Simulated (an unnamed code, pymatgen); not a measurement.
# Which functional gets the lattice constants of ScGa₃ right?

ScGa₃, cubic, space group Pm3̄m (No. 221), a = 4.095 Å, as measured (Journal of the Less-Common Metals 64, 185 (1979)). The cell and the atoms were relaxed at zero pressure with six functionals in the unnamed code.

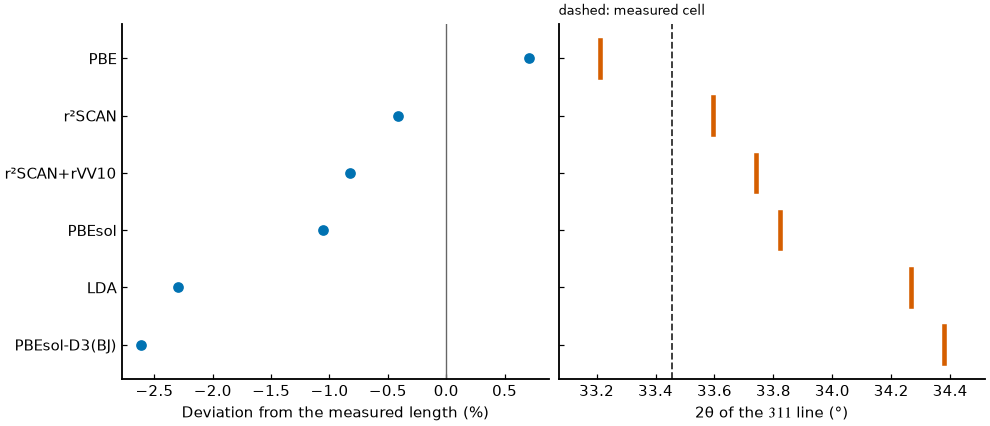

r²SCAN comes closest to the measured volume (−1.2 %); PBEsol-D3(BJ) gives the smallest cell (−7.6 %) and PBE the largest (+2.2 %). LDA, PBEsol and PBE follow in their usual order: LDA binds most strongly, PBE least. The dispersion correction in PBEsol-D3(BJ) makes the cell's volume 4.6 % smaller than with PBEsol alone. In a powder pattern that matters: with Mo Kα radiation (0.7107 Å) the (311) line stands at 33.45° for the measured cell and between 33.21° and 34.38° for the computed ones, a smaller cell giving the larger angle. The computed cells leave out thermal expansion and zero-point motion, which usually make a real cell slightly larger; the temperature of the measurement isn't recorded.

```
   functional  a (Å)  volume (%)
     measured  4.095            
PBEsol-D3(BJ)  3.988        −7.6
          LDA  4.001        −6.7
       PBEsol  4.052        −3.1
 r²SCAN+rVV10  4.061        −2.5
       r²SCAN  4.078        −1.2
          PBE  4.124        +2.2
```

Run times and hardware (ScGa3), all on 4 threads of Intel Xeon at 2.70GHz, shared host:

| program | run | level | atoms | k-mesh | cutoff | wall time |
| --- | --- | --- | --- | --- | --- | --- |
| pymatgen | X-ray powder pattern | – | – | – | – | 3.8 s |
| unnamed code | cell relaxation | PBEsol | 4 | 8×8×8 | 420 eV | 9.8 s |
| unnamed code | cell relaxation | PBE | 4 | 8×8×8 | 420 eV | 9.2 s |
| unnamed code | cell relaxation | LDA | 4 | 8×8×8 | 420 eV | 7.5 s |
| unnamed code | cell relaxation | r2SCAN | 4 | 8×8×8 | 500 eV | 15 s |
| unnamed code | cell relaxation | r2SCAN+rVV10 | 4 | 8×8×8 | 500 eV | 28 s |
| unnamed code | cell relaxation | PBEsol-D3(BJ) | 4 | 8×8×8 | 420 eV | 13 s |
